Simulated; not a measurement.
# Relaxation around Be on the Ga site in GaN

Be on the Ga site in GaN, a crystal with space group P6₃mc: charge state +1, in a supercell of 72 atoms. The atoms were relaxed with r²SCAN.

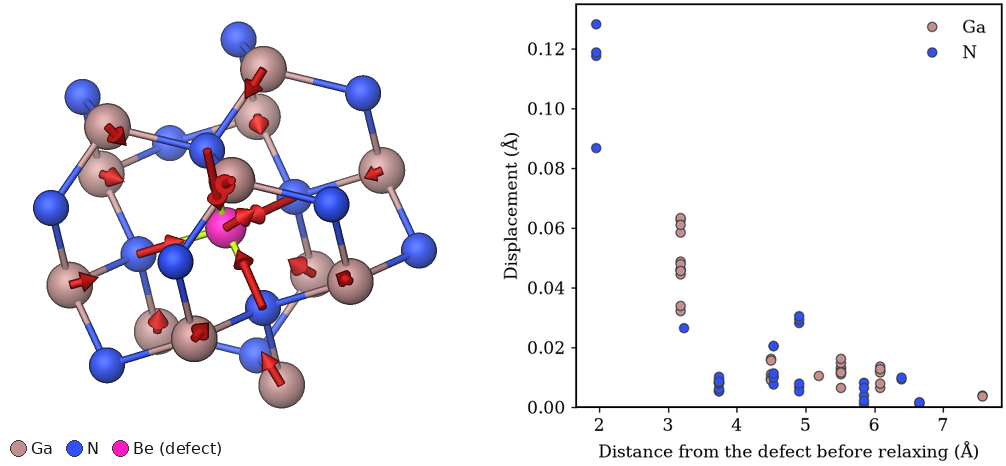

Left: the surroundings of the defect before relaxing, with arrows 12 times as long as the displacements. Right: how far each other atom moves.

The nearest neighbours of the Be atom are four N. Their distance from it shrinks from 1.95 to 1.84 Å on average. They don't all do so alike: afterwards they lie between 1.79 and 1.92 Å away. The largest displacement of another atom is 0.13 Å; beyond 4.8 Å, half the shortest distance between a defect and its periodic image, no atom moves by more than 0.04 Å.

Cost of the run (relaxation of atoms, r2SCAN, BeGa35N36, 72 atoms, charge +1, k-mesh 1×1×1, cutoff 500 eV): 4.4 min of wall time on 4 threads of Arm Neoverse V1, shared host.
